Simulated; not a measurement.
**Single-point calculation of InGaN₂**

The run: single-point calculation of InGaN₂ (4 atoms in the cell). Method and program: DFT, PBE, plane waves, PAW, no spin polarisation.

The structure derives from a Materials Project entry. Figures and captions count atoms from 1; the log counts them from 0 in places.

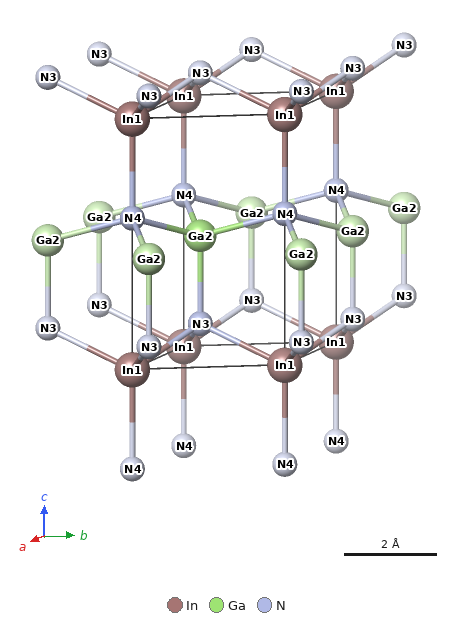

Fig. 1: The input geometry (ball-and-stick view of the cell of the calculation, seen slightly off an axis; neighbours outside the cell are drawn fainter; atoms are numbered from 1 in the order of the input).

Input file:
```yaml
crystal:
  lattice:
    - [3.3961095167, 0.0, 0.0]
    - [-1.6980547584, 2.9411171155, 0.0]
    - [0.0, 0.0, 5.560226512]
  atoms:
    - { symbol: In, position: [0.0, 0.0, 0.9977728972] }
    - { symbol: Ga, position: [0.6666666667, 0.3333333333, 0.4955313022] }
    - { symbol: "N", position: [0.6666666667, 0.3333333333, 0.1455271295] }
    - { symbol: "N", position: [0.0, 0.0, 0.6027676711] }
basis:
  ecutwfc: 420
  precision: f64
kpoints:
  mp_grid: { grid: [12, 12, 6] }
hamiltonian:
  xc: pbe
scf:
  occupations: { method: gaussian, width: 0.01 }
  eigensolver: { kind: davidson }
  lower_state_search: light
  mixing: { algorithm: anderson, beta: 0.5, ndim: 4 }
output:
  forces: true
  eigenvalues: true
  stress: true
```

Hardware: 2 threads of Arm Neoverse V2, 24 GiB of memory available, shared host.

Launched with:
```bash
dft run input.yaml --threads 2 --pin off --max-ram 5120MiB --backend cpu --events-out ev --progress --plain --runs-dir out
```

What the program printed:
```
Engine: dft, aarch64-unknown-linux-gnu
Pseudopotentials: kind: paw
Pseudopotential: In, paw, valence charge 13, recommended cutoff 420 eV (normal), In.paw
Pseudopotential: Ga, paw, valence charge 13, recommended cutoff 420 eV (normal), Ga.paw
Pseudopotential: N, paw, valence charge 5, recommended cutoff 420 eV (normal), N.paw
Functional definition: PBE
  parameter kappa = 0.804
  parameter beta = 0.06672455060314922
  exchange = pbe_x(kappa = kappa, mu = beta*pi^2/3)
  correlation = pbe_c(beta = beta)
Crystal: 4 atoms, lattice volume = 55.538 Å³
Basis set: ecut = 420 eV, 1099 PW (Γ), exchange–correlation on 48×48×80 points (8 copies of the dense FFT grid, shifted against one another)
Bands: 22, of which v1, the nominal top of the filled ones, is band 18 counted from 1 (17 counted from 0)
Symmetry: 6 space group operations
Space group: P3m1 (ITA 156), of the structure as read, at distance tolerance 3.8e-5 Å
k-points: 100 of 864 (time reversal used)
Non-local potential: In, projectors of the file, l = 0: 2, l = 1: 2, l = 2: 2, l = 3: 2
Non-local potential: Ga, projectors of the file, l = 0: 2, l = 1: 2, l = 2: 3, l = 3: 1
Non-local potential: N, projectors of the file, l = 0: 2, l = 1: 2, l = 2: 1
PAW form: soft (Blöchl's): semilocal exchange-correlation on the pseudo side does not see the compensation charge
PAW one-centre angular grid: In, 590 points (default); XC on 64 Gauss nodes
PAW one-centre angular grid: Ga, 590 points (default); XC on 64 Gauss nodes
PAW one-centre angular grid: N, 110 points (default); XC on 64 Gauss nodes
Initial density: superposition of atomic densities (neutral atoms: chi_scale 0, normalization atom), corrected by the library's trained network
Initial wavefunctions: pseudopotential atomic-orbital guess
Functional: x = pbe(κ = 0.804, μ = 0.2195149727645171), c = pbe(β = 0.06672455060314922)
SCF iter   1: F=—  HF=-10149.239205 eV  |F-HF|=—  |Δ(HF+E_count)|=         —  Δρ=2.24e-3  dr2=3.26e-3  ethr=1.77e-3  ⟨swp⟩=8.3  Hψ=10143  notcnv=0
preconditioner: auto → Resta (q_TF=auto, 2.538 Å⁻¹)  ε∞=4.8  [insulator: Δε(μ)=0.217 eV  Ē_g=15.374 eV  σ=0.010 eV  W_gap=1.00  n_scr=22 (ndim 4)  ℏωp=29.9 eV  f_vac=0.012  D(μ)=0.00/eV (n_scr^D=0)  ε∞_Penn≈4.8]
SCF iter   2: F=—  HF=-10149.240224 eV  |F-HF|=—  |Δ(HF+E_count)|=   1.02e-3  Δρ=7.86e-4  dr2=4.02e-4  ethr=9.06e-6  ⟨swp⟩=6.3  Hψ=7766  notcnv=0  defer=101  κ⁻¹=1.0e0(r=1)
SCF iter   3: F=—  HF=-10149.240278 eV  |F-HF|=—  |Δ(HF+E_count)|=   5.39e-5  Δρ=4.02e-4  dr2=1.03e-4  ethr=1.12e-6  ⟨swp⟩=3.2  Hψ=4510  notcnv=0  defer=4  κ⁻¹=7.1e-2(r=2)
automatic band count: iteration 3 solves 21 bands in place of 22: the levels show a gap, and the empty bands left out lie too high to hold charge; the band table lists the bands solved (type scf.n_extra_bands for more)
SCF iter   4: F=—  HF=-10149.240322 eV  |F-HF|=—  |Δ(HF+E_count)|=   4.40e-5  Δρ=1.72e-4  dr2=2.27e-5  ethr=2.87e-7  ⟨swp⟩=3.0  Hψ=4394  notcnv=0  κ⁻¹=3.1e-3(r=3)
SCF iter   5: F=—  HF=-10149.240329 eV  |F-HF|=—  |Δ(HF+E_count)|=   7.24e-6  Δρ=9.32e-5  dr2=3.56e-6  ethr=6.31e-8  ⟨swp⟩=4.0  Hψ=5859  notcnv=0  κ⁻¹=2.6e-3(r=3)
SCF iter   6: F=—  HF=-10149.240329 eV  |F-HF|=—  |Δ(HF+E_count)|=   4.13e-7  Δρ=4.30e-5  dr2=1.10e-6  ethr=9.88e-9  ⟨swp⟩=4.0  Hψ=4950  notcnv=0  κ⁻¹=8.3e-3(r=3)
iter 7 solved again at ethr=2.96e-10 eV; its pass at ethr=3.06e-9 eV (dr2=1.07e-7 eV) is discarded
SCF iter   7: F=—  HF=-10149.240330 eV  |F-HF|=—  |Δ(HF+E_count)|=   9.17e-7  Δρ=1.52e-5  dr2=1.10e-7  ethr=2.96e-10  ⟨swp⟩=3.0  Hψ=9196  notcnv=0  κ⁻¹=3.9e-3(r=3)
SCF iter   8: F=-10149.240330 eV  HF=-10149.240330 eV  |F-HF|=4.27e-8  |Δ(HF+E_count)|=   4.64e-8  Δρ=9.77e-6  dr2=3.44e-8  ethr=2.96e-10  ⟨swp⟩=3.0  Hψ=4347  notcnv=0
SCF 1 converged in 8 iterations: F = -10149.240330 eV  dr2 = 3.44e-8
  Residual-converged pass: ⟨swp⟩=3.3  Hψ=5492  notcnv=0  max |occ|·‖R‖ = 6.6e-6 eV (tolerance 6.7e-6 eV)  dr2=3.24e-8  dr2_onsite=6.81e-9  max |Δocc| = 5.5e-59
  greatest PAW one-centre occupation: 0.995 electrons in one spin orbital (limit 2), on the Ga atom at site 1 (counted from 0), in its partial waves of l = 2
```

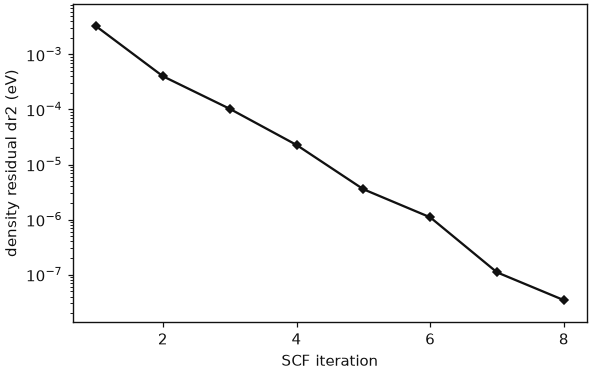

Fig. 2: Convergence of the self-consistent field: density residual dr2 against the SCF iteration. The residual falls at every step.

```
SCF converged after 8 iterations
Stability not checked: this state was not tested for a lower state beside it, because the mixer in use, unlike msr1, does not test its closes by its own steps (another_mixer; see scf.mixing.algorithm and scf.lower_state_search)
Free energy (F): -10149.240330 eV
Harris-Foulkes:  -10149.240330 eV  (|F-HF|=4.27e-8)
Internal energy: -10149.240330 eV  (E = F + TS)
E sigma→0 (E₀):  -10149.240330 eV
Fermi energy:    9.360969 eV
--- Per-component energies (eV) ---
  E_band       = -23.075227
  E_kinetic    = 618.012119
  E_local      = -3302.019718  (includes V_loc(G=0)·N_el)
  E_nonlocal   = 889.418918
  E_hartree    = 1422.011152
  E_xc         = -402.099829
  E_vxc        = -307.295360  (∫ρ·V_xc dr)
  E_paw        = -6405.832864  (= ΣΔE_a)
  E_vpaw       = -765.213313  (= ΣTr[D̂ρ^β])
  E_aug_tail   = 0.000094  (compensation charges beyond the density's cutoff)
  E_ewald      = -2968.730202
  E_smearing   = -0.000000  (= −TS)
  E_closure    = -0.000000  (closes the sum)
  Σ components = -10149.240330   (vs F -10149.240330, Δ=0.00e0)
--- Forces (eV/Å), atoms counted from 1 ---
  atom   1  In     0.00000000    -0.00000000     0.00426938
  atom   2  Ga    -0.00000000     0.00000000     0.00244910
  atom   3  N      0.00000000     0.00000000    -0.00350160
  atom   4  N      0.00000000    -0.00000000    -0.00322560
  max |Σ_I F_I| component: 8.73e-6 eV/Å
--- Stress (GPa, compression-positive) ---
       -0.018829       0.000000       0.000000
        0.000000      -0.018829       0.000000
        0.000000       0.000000       0.026015
  P = ⅓ Tr σ = -0.0039 GPa (-0.039 kbar)
--- Band table (eV; the first three rows and the last of 100) ---
  k-point 0: bands = ["-5.8452", "-5.6158", "-4.4439", "-4.4439", "-4.3687", "-4.3009", "-4.3009", "-4.1089", "-4.1089", "-3.7485", "-3.7485", "-2.4625", "2.8732", "8.1032", "8.1032", "8.9505", "9.2508", "9.2508", "9.4708", "12.4267", "16.6367"]
  k-point 1: bands = ["-5.8180", "-5.5983", "-4.4442", "-4.4442", "-4.3200", "-4.3034", "-4.3034", "-4.1057", "-4.1057", "-3.7493", "-3.7493", "-2.6999", "3.2630", "8.0036", "8.1504", "8.1504", "9.1983", "9.1983", "10.3389", "12.4326", "16.4435"]
  k-point 2: bands = ["-5.7689", "-5.5562", "-4.4445", "-4.4445", "-4.3085", "-4.3085", "-4.1472", "-4.0991", "-4.0991", "-3.7512", "-3.7512", "-3.2154", "4.2218", "6.7827", "8.2631", "8.2631", "9.0755", "9.0755", "11.2592", "12.4123", "15.9971"]
  k-point 99: bands = ["-5.7851", "-5.3939", "-4.3707", "-4.3395", "-4.3347", "-4.2942", "-3.9939", "-3.9264", "-3.8412", "-3.8050", "-2.4322", "-1.6498", "3.3468", "4.0584", "5.3943", "5.8981", "7.5294", "8.0634", "14.4357", "14.6003", "15.0883"]
```

Summary:

- outcome: converged
- space group (tolerance 0.01 Å): P3m1 (156)
- electrons treated: 36
- free energy: −10149.2403 eV
- Fermi energy: 9.361 eV
- gap on the k-point mesh: 0.22 eV
- pressure: 0.00 GPa
- largest force (length of the vector): 0.004 eV/Å
- wall time: 8.9 s (CPU time 18 s)
- peak memory: 0.38 GiB

Notes:

Settings chosen away from the usual ones: scf.eigensolver.kind set to davidson; basis.precision set to f64; scf.lower_state_search set to light; scf.mixing.algorithm set to anderson; scf.mixing.beta set to 0.5; scf.mixing.ndim set to 4.
